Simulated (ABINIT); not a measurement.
# CoO: what the fields show

```cif
data_structure
_symmetry_space_group_name_H-M 'P 1'
_symmetry_Int_Tables_number 1
_cell_length_a 3.2044
_cell_length_b 3.2044
_cell_length_c 7.6994
_cell_angle_alpha 90.000
_cell_angle_beta 90.000
_cell_angle_gamma 120.000
_cell_volume 68.47
loop_
_atom_site_label
_atom_site_type_symbol
_atom_site_fract_x
_atom_site_fract_y
_atom_site_fract_z
_atom_site_occupancy
Co1 Co 0.66667 0.33333 0.33231 1
Co2 Co 0.33333 0.66667 0.66564 1
Co3 Co 0.00000 0.00000 0.99898 1
O1 O 0.66667 0.33333 0.08435 1
O2 O 0.33333 0.66667 0.41769 1
O3 O 0.00000 0.00000 0.75102 1
```

Space group R3m; a structure from a database of computed crystals, not necessarily the ambient phase; computed pressure about −8 GPa in this cell; spin-polarised.

These are results of Kohn-Sham DFT of a periodic cell, PBEsol, JTH PAW PBE v2.0 (ABINIT), not measurements.

In a PAW calculation such maps are meaningful between the atoms, not at the nuclei.

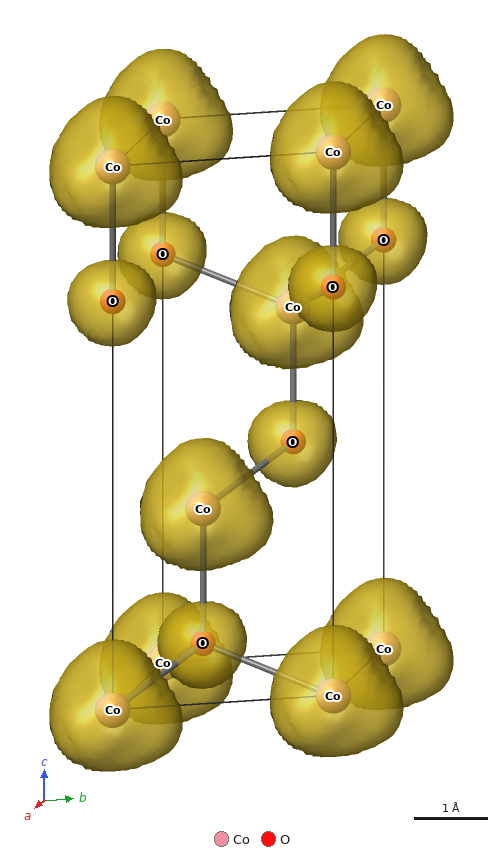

Figure 1. Isosurface of the magnetisation density (up minus down) at +0.1 e/Å³ (yellow), seen slightly off an axis. Sticks mark near contacts.

Q: Describe the spin distribution.

A: The spin density sits on Co: +2.4 μB (×3) in one cell of 6 atoms, with smaller moments on other sites: O (up to +0.29 μB): parallel moments (a ferromagnetic arrangement) in this solution. The cell of the calculation (2 atoms) carries 2.8 μB of net spin moment.

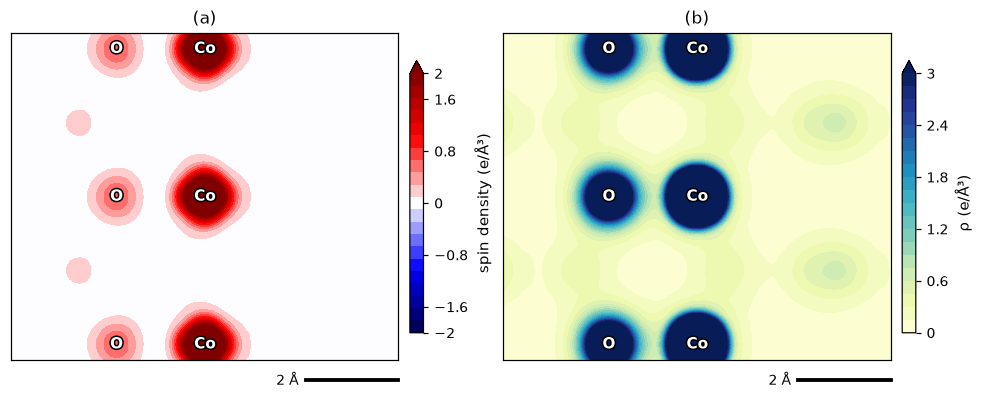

Figure 2. (a) spin density; (b) valence charge density (pseudo) on the (11̄0) plane of the conventional cell.

Q: Interpret the plot.

A:
- Atoms in the plane: Co and O.
- Atoms just off the plane (Co, 0.9 Å away and O, 0.9 Å away) can leave unmarked features too.
- Co–O (1.91 Å): the density is about 0.72 e/Å³ at the midpoint.
- Between the atoms the lowest density in this plane is 0.03 e/Å³.

Run time: the PBEsol single point behind this (2 atoms in its input) took 5.5 min (wall time) on one thread of AMD EPYC 7R43 (Zen 3). Command: `abinit run.abi > log 2>&1`. The host was shared with other jobs, which can slow a run.
